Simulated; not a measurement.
# Zone-centre vibrations of LuF₃

LuF₃, trigonal, space group P3̄m1 (No. 164), a = 3.799 Å and c = 4.211 Å. Zone-centre modes computed with LDA by linear response (a plane-wave cutoff of 420 eV and 9 × 9 × 6 k-points), at the computed lattice constants. Each line is drawn with a width of 10 cm⁻¹, chosen for the plot; the lines are those of transverse modes, and the longitudinal ones of polar modes lie higher.

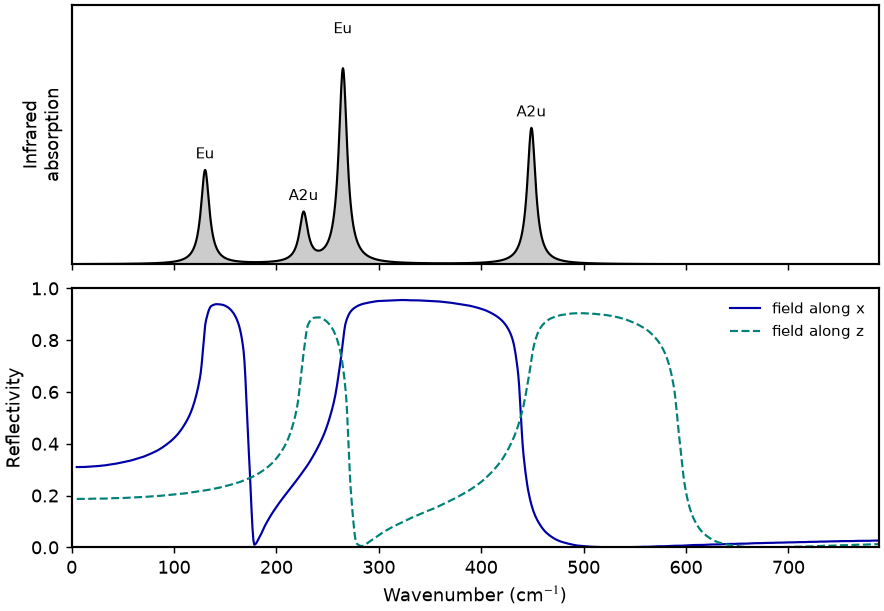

Of the 12 modes at the zone centre three are acoustic. The other 9 lie at six frequencies. The strongest infrared line is the Eu one at 265.0 cm⁻¹. With the field along x more than 80 % of the light is reflected from about 130 to 165 cm⁻¹ and from about 265 to 430 cm⁻¹: reststrahlen bands. The reflectivity treats each mode as an oscillator whose damping is assumed to be 2 % of its frequency.

| frequency (cm⁻¹) | modes | symmetry | infrared (strongest = 100) |
| --- | --- | --- | --- |
| 130.4 | 2 | Eu | 48 |
| 226.6 | 1 | A2u | 25 |
| 233.1 | 1 | A1g | 0 |
| 265.0 | 2 | Eu | 100 |
| 449.1 | 1 | A2u | 70 |
| 461.3 | 2 | Eg | 0 |

Whether LuF₃ takes this structure at room conditions isn't tested here.

Run time: 1.8 min on 2 threads of Arm Neoverse V2, shared host (DFPT phonons, LDA, LuF3, 4 atoms, k-mesh 9×9×6, cutoff 420 eV).
